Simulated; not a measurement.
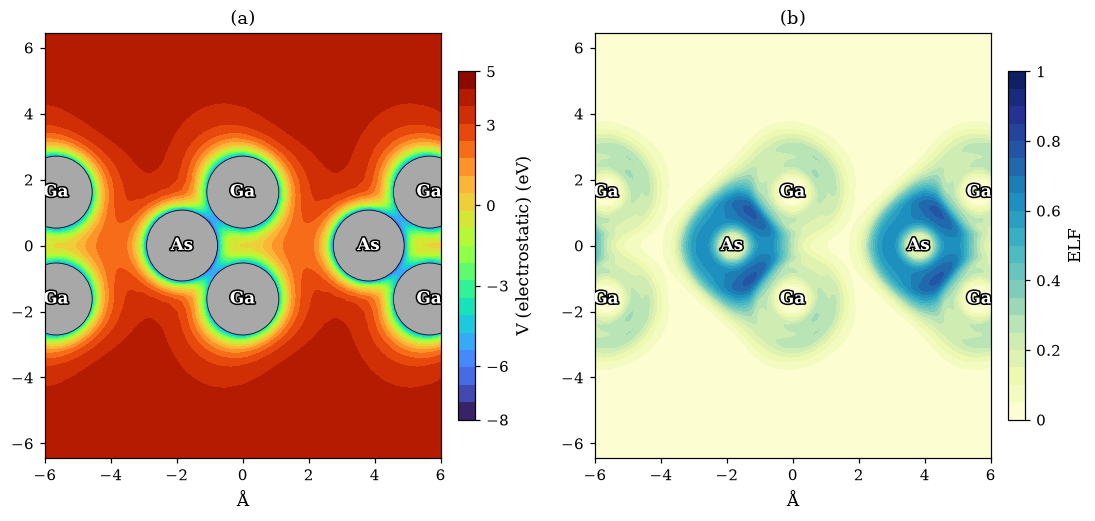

Figure 1: GaAs (slab). (a) electrostatic potential (local pseudopotential plus Hartree) felt by an electron; (b) electron localisation function on the (100) plane of the calculation cell, a cut from vacuum to vacuum. Grey discs cover the atomic cores in the potential map.

All numbers below come from DFT PBEsol, scalar-relativistic, plane waves, PAW.

```xyz
6
Lattice="4.0010 0.0000 0.0000 0.0000 5.6583 0.0000 0.0000 0.0000 19.0010" Properties=species:S:1:pos:R:3 pbc="T T T"
Ga    2.0005    3.0422    7.8801
As    0.0000    4.2741    7.2607
Ga    0.0000    5.3849    9.5005
As    2.0005    1.2009    9.5005
Ga    2.0005    3.0422   11.1209
As    0.0000    4.2741   11.7403
```

> Describe what can be read from this map.

- The section cuts through Ga and As sites.
- Ga–As (2.45 Å): the ELF peaks at about 0.75 between the atoms.
- Outside the cores the potential energy rises away from the atoms and is highest in the vacuum; its zero is arbitrary.

Cost: a run of the PBEsol relaxation behind this (6 atoms in its input) took 5.3 min of wall time on one thread of Arm Neoverse V2, with a peak memory of 0.69 GiB. The host was shared with other jobs. The program was a development build.
